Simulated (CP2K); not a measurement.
System: Mg.

```
CELL_PARAMETERS angstrom
-2.18019 1.41014 -2.59648
2.18019 -1.41014 -2.59648
-1.82416 -2.82029 0.00000
ATOMIC_POSITIONS crystal
Mg 0.50000 0.50000 0.50000
Mg 0.00000 0.00000 0.00000
```

Space group I4/mmm; a structure from a database of computed crystals, not necessarily the ambient phase; computed pressure about 3 GPa in this cell.

Level of theory: CP2K 2026.2, Kohn-Sham DFT of a periodic cell, RPBE, GTH-PBE with UZH-TZVP basis.

What will maps of the electron localisation function show?

Answer. Mg–Mg (3.09 Å): the ELF reaches about 0.55 near the midpoint.
Mg–Mg (3.36 Å): the ELF reaches about 0.60 near the midpoint.

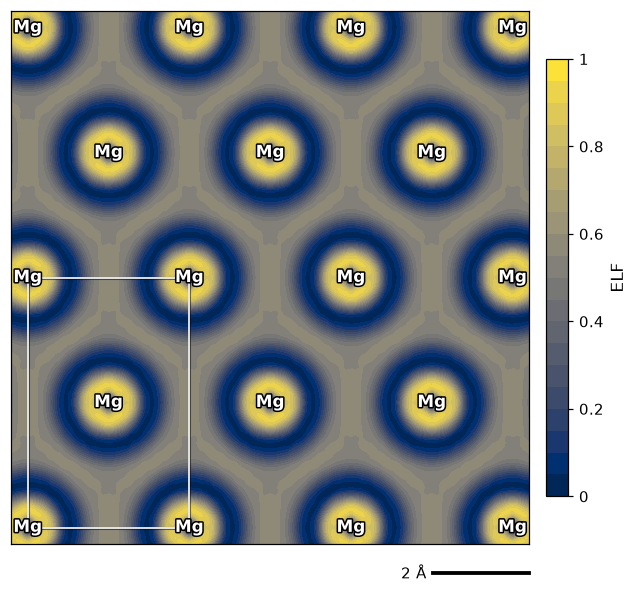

Computed electron localisation function on the (110) plane of the conventional cell. 

Timing: the RPBE single point behind this took 22 s of wall time on one thread of Arm Neoverse V2. Command: `OMP_NUM_THREADS=1 cp2k.psmp -i mg_scf.inp -o mg_scf.out`. The host was shared with other jobs, which can slow a run.
